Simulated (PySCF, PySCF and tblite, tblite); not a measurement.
# C7H8FN: conformers and averaged spectra, part 3 of 3

PySCF and tblite. Atoms count from 0.

### Step 16. Couplings, conformer 3: B3LYP/pcJ-1+pcSseg-1

What the job is given:

```
{"job": {"xc": "B3LYP", "basis": {"default": "pcSseg-1", "H": "pcJ-1", "F": "pcJ-1"}, "nuclei": ["H", "F", "P", "Si", "B"], "kind": "j"}, "charge": 0, "multiplicity": 1}
N     -2.662132     0.380904     0.288314
C     -1.742935    -0.720650     0.110336
C     -0.377006    -0.427473     0.684020
C      0.755879    -1.093610     0.203017
C      2.008669    -0.851777     0.762291
C      2.156003     0.064710     1.802056
C      1.023443     0.725048     2.262587
F      1.149349     1.610930     3.252204
C     -0.235455     0.493746     1.724285
H     -3.606535     0.111356     0.027052
H     -2.399277     1.167015    -0.303395
H     -1.609848    -1.053384    -0.940690
H     -2.155646    -1.594581     0.646353
H      0.654962    -1.806181    -0.620103
H      2.887038    -1.377095     0.379744
H      3.126274     0.278966     2.253281
H     -1.109598     1.027097     2.101111
```

The program printed:

```text
coarse grid: 14712 points
cycle   1  E = -425.9780862129  dE =  1.352e+00  |g| = 6.205e-01  |ddm| = 3.831e+00
cycle   2  E = -425.9276522417  dE =  5.043e-02  |g| = 8.223e-01  |ddm| = 1.311e+00
cycle   3  E = -426.0558405103  dE = -1.282e-01  |g| = 1.005e-01  |ddm| = 7.553e-01
cycle   4  E = -426.0577892495  dE = -1.949e-03  |g| = 5.210e-02  |ddm| = 1.430e-01
cycle   5  E = -426.0584759688  dE = -6.867e-04  |g| = 1.529e-02  |ddm| = 5.922e-02
cycle   6  E = -426.0585310649  dE = -5.510e-05  |g| = 3.980e-03  |ddm| = 1.899e-02
cycle   7  E = -426.0585347826  dE = -3.718e-06  |g| = 9.981e-04  |ddm| = 4.735e-03
final grid: 144032 points
cycle   8  E = -426.1292397838  dE = -7.052e-05  |g| = 7.895e-03  |ddm| = 3.679e-02
cycle   9  E = -426.1292263472  dE =  1.344e-05  |g| = 1.162e-02  |ddm| = 1.739e-02
cycle  10  E = -426.1292527345  dE = -2.639e-05  |g| = 1.203e-03  |ddm| = 1.127e-02
cycle  11  E = -426.1292530073  dE = -2.728e-07  |g| = 3.193e-04  |ddm| = 1.354e-03
cycle  12  E = -426.1292530234  dE = -1.609e-08  |g| = 1.969e-04  |ddm| = 4.261e-04
cycle  13  E = -426.1292530334  dE = -1.007e-08  |g| = 2.600e-05  |ddm| = 2.028e-04
cycle  14  E = -426.1292530336  dE = -1.344e-10  |g| = 1.075e-05  |ddm| = 3.237e-05
converged SCF energy = -426.1292530336

Indirect spin-spin couplings (Hz)
  i      j    bonds     total        FC       PSO       DSO        SD
  7 F   11 H    5      1.202     1.160     1.006    -1.009     0.045
  7 F   12 H    5     -1.673    -1.565     0.691    -0.758    -0.041
  7 F   13 H    5     -0.344     0.429     0.749    -1.392    -0.129
  7 F   14 H    4      5.141     5.345     1.302    -1.377    -0.129
  7 F   15 H    3      8.364    12.068    -2.768    -0.071    -0.865
  7 F   16 H    3     11.007    14.565    -2.766     0.041    -0.831
  9 H   10 H    2     -9.914   -10.253     4.661    -4.322         -
  9 H   11 H    3      0.610     0.862     0.820    -1.071         -
  9 H   12 H    3      4.584     4.667     0.286    -0.369         -
  9 H   15 H    7     -0.180    -0.005     0.890    -1.065         -
  9 H   16 H    5     -0.173    -0.052     0.994    -1.115         -
 10 H   11 H    3      4.491     4.681     0.442    -0.633         -
 10 H   12 H    3     17.403    17.863     3.133    -3.593         -
 10 H   14 H    6     -0.178    -0.033     0.646    -0.790         -
 10 H   15 H    7     -0.152    -0.011     0.637    -0.778         -
 10 H   16 H    5      0.269     0.150    -0.605     0.724         -
 11 H   12 H    2    -17.226   -17.220     1.709    -1.716         -
 11 H   13 H    4     -0.499    -0.799    -1.542     1.842         -
 11 H   15 H    6     -0.619    -0.428     0.883    -1.075         -
 11 H   16 H    4     -1.023    -0.787     1.309    -1.545         -
 12 H   13 H    4     -1.519    -1.505     0.005    -0.018         -
 12 H   14 H    5      0.455     0.608     0.763    -0.916         -
 12 H   15 H    6     -1.556    -1.372     0.846    -1.030         -
 12 H   16 H    4     -1.757    -1.678     0.202    -0.281         -
 13 H   14 H    3      8.450     8.669     0.074    -0.293         -
 13 H   15 H    4      0.522     0.832     1.432    -1.742         -
 13 H   16 H    4      1.089     1.411     1.497    -1.819         -
 14 H   15 H    3      9.116     9.339     0.154    -0.378         -
 15 H   16 H    4      2.550     2.855     1.574    -1.879         -
```

Wall time 52 s (1 thread of Arm Neoverse V1, shared host); peak memory 1.1 GiB.

Key values: HOMO -6.65 eV, LUMO -0.50 eV; dipole 2.94 D.

### Step 17. Boltzmann average: properties at wB97X-D/pcSseg-1 in chloroform

What the job is given:

```
{"job": {"study": "conf", "smiles": "NCc1cccc(F)c1", "search": {"seed": 8457, "n_embed": 90, "ff_keep": 18, "window": 3.0, "nmax": 8, "temps": [180, 230, 298.15, 330, 400], "t_ref": 298.15, "order": 0.002, "geom": true}, "level": {"nmr": {"xc": "wB97X-D", "basis": "pcSseg-1", "solvent": "chloroform"}, "sp": {"xc": "PBE0", "basis": "def2-SVPD", "solvent": "chloroform"}, "j": {"xc": "B3LYP", "basis": {"default": "pcSseg-1", "H": "pcJ-1", "F": "pcJ-1"}, "nuclei": ["H", "F", "P", "Si", "B"], "top": 4}}, "kind": "conf"}, "charge": 0, "multiplicity": 1}
N     -2.662132     0.380904     0.288314
C     -1.742935    -0.720650     0.110336
C     -0.377006    -0.427473     0.684020
C      0.755879    -1.093610     0.203017
C      2.008669    -0.851777     0.762291
C      2.156003     0.064710     1.802056
C      1.023443     0.725048     2.262587
F      1.149349     1.610930     3.252204
C     -0.235455     0.493746     1.724285
H     -3.606535     0.111356     0.027052
H     -2.399277     1.167015    -0.303395
H     -1.609848    -1.053384    -0.940690
H     -2.155646    -1.594581     0.646353
H      0.654962    -1.806181    -0.620103
H      2.887038    -1.377095     0.379744
H      3.126274     0.278966     2.253281
H     -1.109598     1.027097     2.101111
```

The program printed:

```text
conformer  sym    E(xTB)   E(DFT)   G(298.15 K)  weight  dipole/D
    1     C1      0.000    0.112    0.277   0.2751    1.632
    2     C1      1.111    0.231    0.253   0.2861    2.486
    3     C1      1.137    0.000    0.000   0.4387    3.532

mean shielding (ppm) by class
class atoms           180 K      230 K   298.15 K      330 K      400 K
  0 N  0            230.336    229.789    229.359    229.226    229.021
  1 C  1            136.214    136.139    136.079    136.061    136.032
  2 C  2             29.251     29.196     29.153      29.14      29.12
  3 C  3               55.8     55.761     55.731     55.722     55.708
  4 C  4             47.322     47.279     47.245     47.235     47.218
  5 C  5             64.965     64.953     64.943      64.94     64.935
  6 C  6             12.547     12.568     12.584      12.59     12.598
  7 F  7            302.716    302.697    302.683    302.679    302.673
  8 C  8             64.771      64.71     64.662     64.647     64.624
  9 H  9,10          30.558     30.563     30.567     30.568      30.57
 10 H  11,12         27.472     27.483     27.492     27.494     27.499
 11 H  13            23.888     23.869     23.854     23.849      23.84
 12 H  14            23.761     23.757     23.754     23.753     23.751
 13 H  15             24.18     24.178     24.176     24.176     24.175
 14 H  16            23.726     23.765     23.796     23.806     23.822
```

It took 5.6 min on 1 thread of Arm Neoverse V1, shared host. This counts the runs that the step sums up.

The search (ETKDG and KDG, MMFF94s, GFN2-xTB) embedded 90 structures, kept 3 distinct ones after the force field and 3 after xTB; 3 were carried on (window 3.0 kcal/mol at the search's own energies). Energies: PBE0/def2-SVPD in chloroform with D3(BJ).

Conformer by conformer (298 K):

| no. | group | mirror pair | ΔE xTB | ΔE DFT | ΔG | weight (%) | μ (D) | H9–N0–C1–C2 (°) | N0–C1–C2–C3 (°) | A, B, C (GHz) |
| --- | --- | --- | --- | --- | --- | --- | --- | --- | --- | --- |
| 1 | C1 | yes | 0.00 | 0.11 | 0.28 | 27.5 | 1.63 | -58 | -88 | 2.97, 1.13, 0.88 |
| 2 | C1 | yes | 1.11 | 0.23 | 0.25 | 28.6 | 2.49 | -69 | -28 | 3.53, 1.06, 0.83 |
| 3 | C1 | yes | 1.14 | 0.00 | 0.00 | 43.9 | 3.53 | -171 | -156 | 2.72, 1.24, 0.87 |

Energies in kcal/mol. ΔG holds xTB vibrations and rotation, symmetry numbers and mirror pairs.

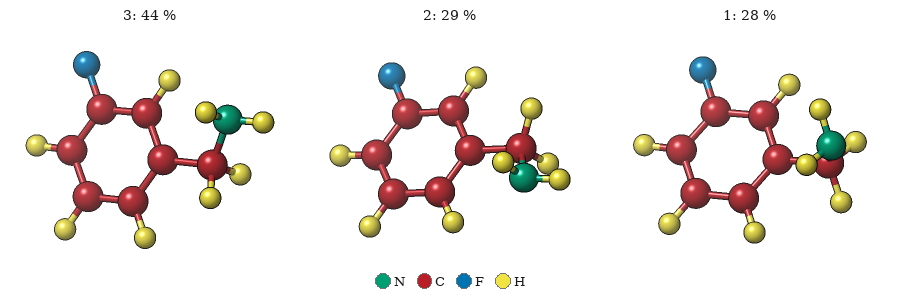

Conformers, most populated first.

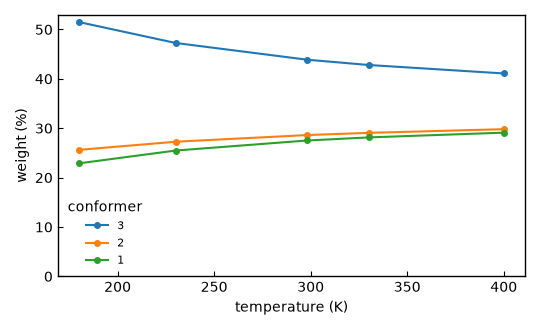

Weights against temperature.

How the weights hang on the way they are made:

| scheme | 3 | 2 | 1 | mean μ (D) |
| --- | --- | --- | --- | --- |
| DFT free energy | 44 | 29 | 28 | 2.71 |
| DFT energy, symmetry counted | 40 | 27 | 33 | 2.62 |
| DFT energy alone | 40 | 27 | 33 | 2.62 |
| xTB energy, symmetry counted | 11 | 12 | 77 | 1.95 |
| xTB free energy | 14 | 14 | 72 | 2.02 |
| lowest conformer only | 100 | 0 | 0 | 3.53 |
| equal weights | 33 | 33 | 33 | 2.55 |
| conformers found from three starts alone | 0 | 51 | 49 | 2.07 |

Shifts against references run at the same level ($^{19}$F CFCl3 189.5, $^{13}$C TMS 185.3, $^{1}$H TMS 31.36, $^{15}$N NH3 266.2 ppm of shielding), by class of atoms, at 298 K:

| atoms | environment | no. 3 | no. 2 | no. 1 | average | measured |
| --- | --- | --- | --- | --- | --- | --- |
| C6 | aromatic carbon bearing fluorine | 173.0 | 172.2 | 172.7 | 172.7 | – |
| C2 | substituted aromatic carbon | 155.6 | 155.2 | 158.0 | 156.1 | – |
| C4 | aromatic CH | 137.5 | 137.9 | 138.9 | 138.0 | – |
| C3 | aromatic CH | 129.2 | 128.9 | 130.8 | 129.5 | – |
| C8 | aromatic CH | 119.9 | 120.4 | 121.9 | 120.6 | – |
| C5 | aromatic CH | 120.2 | 120.2 | 120.7 | 120.3 | – |
| C1 | sp3 CH2 bonded to N, on an aromatic ring | 48.3 | 48.9 | 50.9 | 49.2 | – |
| H14 | hydrogen on an aromatic CH | 7.55 | 7.66 | 7.64 | 7.61 | – |
| H16 | hydrogen on an aromatic CH | 8.09 | 7.10 | 7.21 | 7.57 | – |
| H13 | hydrogen on an aromatic CH | 7.20 | 8.19 | 7.30 | 7.51 | – |
| H15 | hydrogen on an aromatic CH | 7.16 | 7.18 | 7.22 | 7.19 | – |
| H11, H12 | hydrogen on an sp3 CH2 bonded to N, on an aromatic ring | 3.99 | 3.97 | 3.57 | 3.87 | – |
| H9, H10 | hydrogen on an amine nitrogen | 0.85 | 0.84 | 0.66 | 0.79 | – |
| N0 | amine nitrogen | 30.9 | 31.7 | 51.6 | 36.8 | – |
| F7 | aryl fluorine | -113.3 | -114.5 | -111.8 | -113.2 | -113.7 |

Measured: G. Saielli, R. Bini, A. Bagno, Computational 19F NMR. 2. Organic compounds, RSC Adv. 2014, ESI (exp. from Berger-Braun-Kalinowski 1994 and Everett 1995).

Couplings (Hz, B3LYP/pcJ-1+pcSseg-1; one pair named for each class), from conformers that hold 100 % of the weight:

| pair | bonds | no. 3 | no. 2 | no. 1 | average |
| --- | --- | --- | --- | --- | --- |
| H11–H12 | 2 | -17.2 | -16.9 | -15.8 | -16.7 |
| H9–H10 | 2 | -9.9 | -9.9 | -11.3 | -10.3 |
| F7–H16 | 3 | 11.0 | 9.9 | 9.6 | 10.3 |
| H14–H15 | 3 | 9.1 | 9.1 | 9.2 | 9.1 |
| F7–H15 | 3 | 8.4 | 8.8 | 8.6 | 8.6 |
| H13–H14 | 3 | 8.4 | 8.7 | 8.3 | 8.5 |
| H9–H11 | 3 | 6.8 | 6.7 | 10.8 | 7.8 |
| F7–H14 | 4 | 5.1 | 5.3 | 5.2 | 5.2 |
| H15–H16 | 4 | 2.5 | 2.3 | 2.3 | 2.4 |
| H13–H16 | 4 | 1.1 | 1.1 | 1.2 | 1.1 |
| H11–H16 | 4 | -1.4 | -1.0 | -0.2 | -1.0 |
| H11–H13 | 4 | -1.0 | -1.4 | -0.3 | -0.9 |
| H13–H15 | 4 | 0.5 | 0.7 | 0.5 | 0.6 |

Effective distances for nuclear Overhauser effects, ⟨r⁻⁶⟩^(−1/6) over all pairs of two classes (Å): H13···H14 2.49; H9···H11 2.51; H14···H15 2.51; H11···H13 2.77; H11···H16 2.87; H9···H16 3.20; H9···H13 3.37.

### Step 18. Results

The summary covers parts 1 to 3.

| quantity | value |
| --- | --- |
| conformers | 3; the first in weight is no. 3 (C1), 44 % at 298 K |
| root-mean-square dipole | 2.82 D |
| averaged $^{13}$C shifts (wB97X-D/pcSseg-1 in chloroform) | 172.7, 156.1, 138.0, 129.5, 120.6, 120.3, 49.2 ppm |
| averaged $^{1}$H shifts (wB97X-D/pcSseg-1 in chloroform) | 7.61, 7.57, 7.51, 7.19, 3.87, 0.79 ppm |
| averaged $^{19}$F shifts (wB97X-D/pcSseg-1 in chloroform) | -113.2 ppm |

In words: Conformer 3 leads with 44 % at 298 K, and its share goes from 51 % at 180 K to 41 % at 400 K. xTB puts no. 1 lowest, DFT no. 3. Among conformers over 5 %, H13 differs by 0.99 ppm, while the average moves by 0.05 ppm from 180 to 400 K. Against 1 measured $^{19}$F shift the average misses by 0.5 ppm, the leading conformer alone by 0.4 ppm. Vibration is missing from the shifts, so part of that gap is not the functional's. Among vicinal couplings, H9–H11 differs most between the conformers listed (6.8 for no. 3, 6.7 for no. 2, 10.8 for no. 1; average 7.8 Hz). Protons on O, N, S or Se exchange and bind to solvent, so their values hold for the lone molecule only.
